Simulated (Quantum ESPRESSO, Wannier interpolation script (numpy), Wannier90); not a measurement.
# Mo: Hall response at cheaper and tighter settings, part 2 of 2

Cheaper and tighter settings are run for Mo. Which results move, and what do they cost?

Quantum ESPRESSO and Wannier90; PBE, plane waves, spinors with spin–orbit coupling; Wannier interpolation.

So far, spin Hall conductivity: step 6 (Berry-phase sums) -251.

**9. Interpolation on dense meshes**

Level of this step: Wannier interpolation of PBE plane-wave DFT on spinors with spin-orbit coupling, PseudoDojo norm-conserving fully relativistic potentials; rigid bands, intrinsic parts (Wannier interpolation script (numpy)).

The same sums are made on Wannier90's model.

berry.in

```
seed = w
model = wannier90
reduce_mesh = true
fermi_energy = 21.43306
temperature = 300
threads = 4
electrons = 6
meshes = 42 42 42  96 96 96  144 144 144
outer_window = 14.02 62.33
frozen_window = 14.02 24.43
l_leaves_out = 2  # p shells of the metals
broadening = 0.1
```

Command:

```
python berry.py berry.in
```

Log:

```text
Wannier interpolation of Berry-phase quantities

 bands 38, functions 18, k-points 216 (6 6 6), neighbours 12
 states in the outer window: 30 to 36; frozen: 4 to 12
 subspace: Omega_I = 16.4686 A^2 [...]; least singular value of the projections 5.23e-02; [...]; share on the trial orbitals 0.9799
 total spread 27.7936 A^2
   n      centre (A)                     spread (A^2)
   1    0.0000    0.0000    0.0000     2.2153
   2    0.0000    0.0000    0.0000     2.2153
   3    0.0000    0.0000    0.0000     2.2949
   4    0.0000    0.0000    0.0000     2.2949
   5    0.0000    0.0000    0.0000     2.2949
   6    0.0000    0.0000    0.0000     2.2949
[...]
sums are averaged over 96 operations of the point group (48 with time reversal)
 Fermi level of the model for 6 electrons at 300 K: 21.4826 eV (+50 meV from the typed one)
 model ready after 12 s

 anomalous Hall conductivity at the Fermi level (S/cm)
   mesh            T = 0: yz          zx          xy    |  T: yz          zx          xy       seconds   points summed
   42   42   42          0.0         0.0         0.0  |         0.0         0.0         0.0      36.1     74088
   96   96   96          0.0         0.0         0.0  |         0.0         0.0         0.0      16.3     31320
  144  144  144          0.0         0.0         0.0  |         0.0         0.0         0.0      39.6     89208
 mesh 42 42 42: spin Hall z:xy x:yz y:zx    -260.3    -260.3    -260.3; orbital    4638.1    4638.1    4638.1; Nernst   0.000   0.000   0.000
 mesh 96 96 96: spin Hall z:xy x:yz y:zx    -262.2    -262.2    -262.2; orbital    4640.1    4640.1    4640.1; Nernst   0.000   0.000   0.000
 mesh 144 144 144: spin Hall z:xy x:yz y:zx    -262.9    -262.9    -262.9; orbital    4638.8    4638.8    4638.8; Nernst   0.000   0.000   0.000
 largest part removed by the averaging on the shifted mesh 42 42 42 (noise of model and mesh): ahc 0, shc 4, ohc 55

 at the Fermi level, T = 300 K: states below 6.001, density of states 0.581 /eV a cell
[...]
plasma energies xx yy zz (eV):    8.483    8.483    8.483
[...]
spin Hall conductivity ((hbar/e) S/cm); rows current, columns field
   x         0.0        0.0        0.0
             0.0        0.0     -262.9
             0.0      262.9        0.0
   y         0.0        0.0      262.9
             0.0        0.0        0.0
          -262.9        0.0        0.0
   z         0.0     -262.9        0.0
           262.9        0.0        0.0
             0.0        0.0        0.0
 orbital (atom-centred) Hall conductivity ((hbar/e) S/cm); rows current, columns field
   x         0.0        0.0        0.0
             0.0        0.0     4638.8
             0.0    -4638.8        0.0
   y         0.0        0.0    -4638.8
             0.0        0.0        0.0
          4638.8        0.0        0.0
   z         0.0     4638.8        0.0
         -4638.8        0.0        0.0
             0.0        0.0        0.0
[...]
done after 104 s
```

Elapsed: 1.8 min, on 4 threads of Intel Xeon at 2.50GHz (Skylake/Cascade Lake), shared host; peak memory 0.33 GiB.

Counting electrons on the dense mesh moves the Fermi energy by +50 meV from the typed one; the mesh and smearing of the self-consistent run and the miss of the model all enter. All sums of the script use the moved value.

The model follows the run's bands within 1.5 eV of the Fermi energy to 9.4 meV r.m.s. and 43 meV at worst, inside the 50 and 400 meV that were set as limits.

On the meshes from coarse to fine the spin Hall component z:xy at 300 K reads -260, -262 and -263 (hbar/e) S/cm. The last step changes it by under 1 %, so at the Fermi energy the sum has settled for this model.

**10. Self-consistent run, Quantum ESPRESSO**

The chain is run anew with the cutoff, the self-consistent mesh, the Wannier mesh and the top of the frozen window raised together, so their effects aren't told apart.

scf.in

```
&control
  calculation = 'scf', prefix = 'w', outdir = './tmp', pseudo_dir = './pseudo'
/
&system
  ibrav = 0, nat = 1, ntyp = 1
  ecutwfc = 80
  occupations = 'smearing', smearing = 'fd', degauss = 0.003675
  nbnd = 29
  noncolin = .true., lspinorb = .true.
/
&electrons
  conv_thr = 1e-09, mixing_beta = 0.4, mixing_mode = 'plain', electron_maxstep = 100
/
CELL_PARAMETERS angstrom
 -1.57341500 1.57341500 1.57341500
 1.57341500 -1.57341500 1.57341500
 1.57341500 1.57341500 -1.57341500
ATOMIC_SPECIES
 Mo 1.0 Mo.upf
ATOMIC_POSITIONS crystal
 Mo 0.00000000 0.00000000 0.00000000
K_POINTS automatic
 12 12 12 0 0 0
```

Command:

```
OMP_NUM_THREADS=1 mpirun -n 4 pw.x -nk 4 -in scf.in > scf.out
```

Log:

```text
[excerpt: banner, timings and solver notes left out]
[banner, memory and clock lines left out]
     bravais-lattice index     =            0
     lattice parameter (alat)  =       5.1499  a.u.
     unit-cell volume          =     105.1445 (a.u.)^3
     number of atoms/cell      =            1
     number of atomic types    =            1
     number of electrons       =        14.00
     number of Kohn-Sham states=           29
[...]
The total energy is F=E-TS. E is the sum of the following terms:
     one-electron contribution =     -17.64937849 Ry
     hartree contribution      =      17.68806110 Ry
     xc contribution           =     -20.63844925 Ry
     ewald contribution        =    -119.94822844 Ry
     convergence has been achieved in   8 iterations
     XML data file, charge density, pseudopotentials, collected wavefunctions
                                        0.00s GPU  (     588 calls)
                                        0.00s GPU  (     588 calls)
[key lines of the parts left out:]
!    total energy              =    -140.54817116 Ry
the Fermi energy is    21.4187 ev
```

The job ended after 41 s (4 MPI ranks).

This step gave:

* Fermi energy: 21.42 eV

The run, held to time reversal, converged; its Fermi energy lies at 21.42 eV on this program's zero.

Against the run before, the free energy moves by -10 meV an atom.

**11. Wannier90**

Wannier90 is run for this member, with no localisation steps.

w.win

```
num_wann = 18
num_bands = 38
exclude_bands = 1-8
dis_win_max = 62.16
dis_froz_max = 25.42
dis_num_iter = 100
dis_conv_tol = 1e-7
dis_mix_ratio = 0.8
num_iter = 0
conv_tol = 1e-6
conv_window = 4
num_print_cycles = 50
guiding_centres = true
spinors = true
spn_formatted = true
write_u_matrices = true
begin projections
f=0.000000,0.000000,0.000000:s;p;d
end projections
begin unit_cell_cart
ang
 -1.57341500 1.57341500 1.57341500
 1.57341500 -1.57341500 1.57341500
 1.57341500 1.57341500 -1.57341500
end unit_cell_cart
begin atoms_frac
Mo 0.00000000 0.00000000 0.00000000
end atoms_frac
mp_grid = 8 8 8
begin kpoints
 0.0000000000 0.0000000000 0.0000000000
 0.0000000000 0.0000000000 0.1250000000
 0.0000000000 0.0000000000 0.2500000000
 ... (the rest of the uniform mesh)
end kpoints
```

Command:

```
OMP_NUM_THREADS=1 mpirun -n 4 wannier90.x w > wannier90.out
```

Log:

```text
[excerpt: banners, tables of k-points and intermediate centres left out]
                                    SYSTEM
                                    ------
                              Lattice Vectors (Ang)
                    a_1    -1.573415   1.573415   1.573415
                    a_2     1.573415  -1.573415   1.573415
                    a_3     1.573415   1.573415  -1.573415
                   Unit Cell Volume:      15.58080  (Ang^3)
                        Reciprocal-Space Vectors (Ang^-1)
                    b_1    -0.000000   1.996671   1.996671
[...]
 All done: wannier90 exiting
```

This step gave:

- gauge-invariant spread: 16.90 Å²
- diagonal spread: 2.55e-4 Å²
- off-diagonal spread: 11.82 Å²
- total spread: 28.72 Å²

Interpolated by postw90 (geninterp) along a path through the zone, the model misses the run's bands near the Fermi energy by 4.2 meV r.m.s. (17 meV at most).

**12. Sums over the zone**

The same sums are made on Wannier90's model.

berry.in

```
seed = w
model = wannier90
reduce_mesh = true
fermi_energy = 21.41873
temperature = 300
threads = 4
electrons = 6
meshes = 48 48 48  96 96 96  144 144 144
outer_window = 14.02 62.16
frozen_window = 14.02 25.42
l_leaves_out = 2  # p shells of the metals
broadening = 0.1
```

Command:

```
python berry.py berry.in
```

Log:

```text
Wannier interpolation of Berry-phase quantities

 bands 38, functions 18, k-points 512 (8 8 8), neighbours 12
 states in the outer window: 30 to 36; frozen: 8 to 12
 subspace: Omega_I = 16.8959 A^2 [...]; least singular value of the projections 5.24e-02; [...]; share on the trial orbitals 0.9769
 total spread 28.7154 A^2
   n      centre (A)                     spread (A^2)
   1    0.0000    0.0000    0.0000     2.3301
   2    0.0000    0.0000    0.0000     2.3301
   3    0.0000    0.0000    0.0000     2.3696
   4    0.0000    0.0000    0.0000     2.3696
   5    0.0000    0.0000    0.0000     2.3696
   6    0.0000    0.0000    0.0000     2.3696
[...]
sums are averaged over 96 operations of the point group (48 with time reversal)
 Fermi level of the model for 6 electrons at 300 K: 21.4871 eV (+68 meV from the typed one)
 model ready after 20 s

 anomalous Hall conductivity at the Fermi level (S/cm)
   mesh            T = 0: yz          zx          xy    |  T: yz          zx          xy       seconds   points summed
   48   48   48          0.0         0.0         0.0  |         0.0         0.0         0.0      55.7    110592
   96   96   96          0.0         0.0         0.0  |         0.0         0.0         0.0      19.0     36864
  144  144  144          0.0         0.0         0.0  |         0.0         0.0         0.0      55.4     99840
 mesh 48 48 48: spin Hall z:xy x:yz y:zx    -267.3    -267.3    -267.3; orbital    4589.4    4589.4    4589.4; Nernst   0.000   0.000   0.000
 mesh 96 96 96: spin Hall z:xy x:yz y:zx    -265.6    -265.6    -265.6; orbital    4591.2    4591.2    4591.2; Nernst   0.000   0.000   0.000
 mesh 144 144 144: spin Hall z:xy x:yz y:zx    -266.3    -266.3    -266.3; orbital    4589.8    4589.8    4589.8; Nernst   0.000   0.000   0.000
 largest part removed by the averaging on the shifted mesh 48 48 48 (noise of model and mesh): ahc 0, shc 7, ohc 8

 at the Fermi level, T = 300 K: states below 6.001, density of states 0.581 /eV a cell
[...]
plasma energies xx yy zz (eV):    8.451    8.451    8.451
[...]
spin Hall conductivity ((hbar/e) S/cm); rows current, columns field
   x         0.0        0.0        0.0
             0.0        0.0     -266.3
             0.0      266.3        0.0
   y         0.0        0.0      266.3
             0.0        0.0        0.0
          -266.3        0.0        0.0
   z         0.0     -266.3        0.0
           266.3        0.0        0.0
             0.0        0.0        0.0
 orbital (atom-centred) Hall conductivity ((hbar/e) S/cm); rows current, columns field
   x         0.0        0.0        0.0
             0.0        0.0     4589.8
             0.0    -4589.8        0.0
   y         0.0        0.0    -4589.8
             0.0        0.0        0.0
          4589.8        0.0        0.0
   z         0.0     4589.8        0.0
         -4589.8        0.0        0.0
             0.0        0.0        0.0
[...]
done after 150 s
```

The job ended after 2.5 min (4 threads; peak memory 0.71 GiB; 8.6 min of CPU time).

Counting electrons on the dense mesh moves the Fermi energy by +68 meV from the typed one; the mesh and smearing of the self-consistent run and the miss of the model all enter. All sums of the script use the moved value.

The model follows the run's bands within 1.5 eV of the Fermi energy to 4.2 meV r.m.s. and 17 meV at worst, inside the 50 and 400 meV that were set as limits.

On the meshes from coarse to fine the spin Hall component z:xy at 300 K reads -267, -266 and -266 (hbar/e) S/cm. The last step changes it by under 1 %, so at the Fermi energy the sum has settled for this model.

**13. The runs together**

| run | spin Hall conductivity ((hbar/e) S/cm) | miss along the path near the Fermi energy, r.m.s. (eV) |
| --- | --- | --- |
| 816.3 eV, SCF 8×8×8, Wannier 5×5×5 | -251 | 0.0486 |
| 925.2 eV, SCF 9×9×9, Wannier 6×6×6 | -263 | 0.0094 |
| 1088.5 eV, SCF 12×12×12, Wannier 8×8×8 | -266 | 0.0042 |

The runs together, line z:xy. Table of spin Hall conductivity, z:xy by shift of the Fermi energy, zero at the neutral filling; values in (hbar/e) S/cm:

| shift of the Fermi energy (eV) | 816.3 eV, SCF 8×8×8, Wannier 5×5×5 | 925.2 eV, SCF 9×9×9, Wannier 6×6×6 | 1088.5 eV, SCF 12×12×12, Wannier 8×8×8 |
| --- | --- | --- | --- |
| -1.4 | -361 | -357 | -346 |
| -1.2 | -397 | -383 | -382 |
| -1.0 | -395 | -404 | -403 |
| -0.8 | -353 | -364 | -363 |
| -0.6 | -322 | -336 | -337 |
| -0.4 | -286 | -299 | -302 |
| -0.2 | -265 | -277 | -281 |
| 0.0 | -251 | -263 | -266 |
| 0.2 | -235 | -249 | -250 |
| 0.4 | -217 | -230 | -227 |
| 0.6 | -206 | -216 | -211 |
| 0.8 | -197 | -206 | -199 |
| 1.0 | -182 | -190 | -182 |
| 1.2 | -156 | -179 | -170 |
| 1.4 | 129 | 93.2 | 102 |

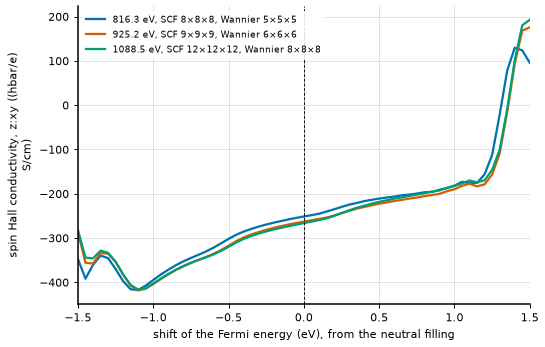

Spin Hall conductivity, z:xy against shift of the Fermi energy.

**14. Summary of results**

```json
{"spin Hall conductivity z:xy, 816.3 eV, SCF 8×8×8, Wannier 5×5×5": "-251 (hbar/e) S/cm", "spin Hall conductivity z:xy, 925.2 eV, SCF 9×9×9, Wannier 6×6×6": "-263 (hbar/e) S/cm", "spin Hall conductivity z:xy, 1088.5 eV, SCF 12×12×12, Wannier 8×8×8": "-266 (hbar/e) S/cm"}
```

What this shows: From the first to the last of the runs compared the spin Hall conductivity goes from -251 to -266 (hbar/e) S/cm; the last two runs agree within 2 %. Only the intrinsic part is computed; wherever there are carriers, scattering adds side-jump and skew parts of either sign.

[Logs and program files are shortened in this print: banners, set-up blocks, solver, clock and traceback lines can be left out without a mark of their own.]

[Logs are printed without paths, hosts, clocks, repeated set-up lines and the standing remarks that a program may print on its own settings, such as how far it seeks lower states.]

[Hosts, paths, dates, database ids (printed as entryN), source tags and the programs' standing remarks are cut or masked in the printed files.]

[Where a cell is said to come from a database of computed structures, the database is the Materials Project.]

[Lattice constants of own cells that a recipe calls measured were typed without a cited source.]

[This study's Quantum ESPRESSO runs used version 7.5.]
